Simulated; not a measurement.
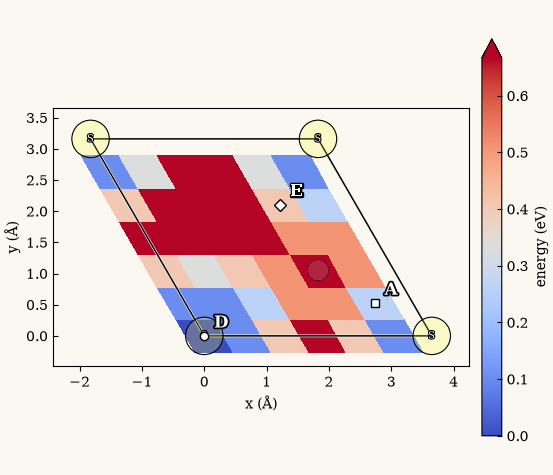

F on a two-dimensional sheet of ZrS₂ (1T type) (3 atoms of substrate and one adsorbate in a 1 × 1 cell). 
- F is moved over the surface cell; relaxed at each place: the height of the adsorbate's atoms; substrate rigid; the origin of the map has the adsorbate above S3.
- Places are given modulo a cell vector. The map is drawn in real space over the plane of the surface.
- The scan uses a 6 × 6 grid; 10 points were computed and 26 follow by symmetry.
- Energies are in eV, from the lowest grid point.
- Energies and slopes of some neighbouring points disagree (a jump in structure or state, or too coarse a mesh). At some places the adsorbate sinks to or below the level of the top layer. The magnetic moment jumps between some neighbouring points. With one adsorbate in each 1 × 1 cell, its nearest image is 3.6 Å away, so neighbouring adsorbates interact.
- All numbers below come from an electronic-structure code, DFT PBE+D3(BJ), scalar-relativistic, plane waves, PAW. Settings: cutoff 420 eV, k-mesh 9×9×1, gaussian smearing 0.05 eV, spin-polarised.

In the figure: one coloured cell a grid point, labelled circles for the atoms of the top layer and small ones for the second layer, the outline of one cell of the plane, one colour for all values above the top of the scale, lettered points.

### Is A the lowest point of the computed grid?

No. A lies 0.26 eV above the lowest grid point, which is at the top site over a surface S atom, (0/6, 0/6) of the cell vectors.

### Rank the lettered points by energy, lowest first.

D (0.00 eV), A (0.26 eV), E (0.41 eV).

PAW datasets: the set soft_1.

The run behind this (4 atoms in its input) took 38 min on one thread of Arm Neoverse N1. The command was `dft run input.yaml --threads 1 --pin off --max-ram 3072MiB --backend cpu --events-out ev --progress --plain --runs-dir out`. The host was shared with other jobs. The program was a development build.
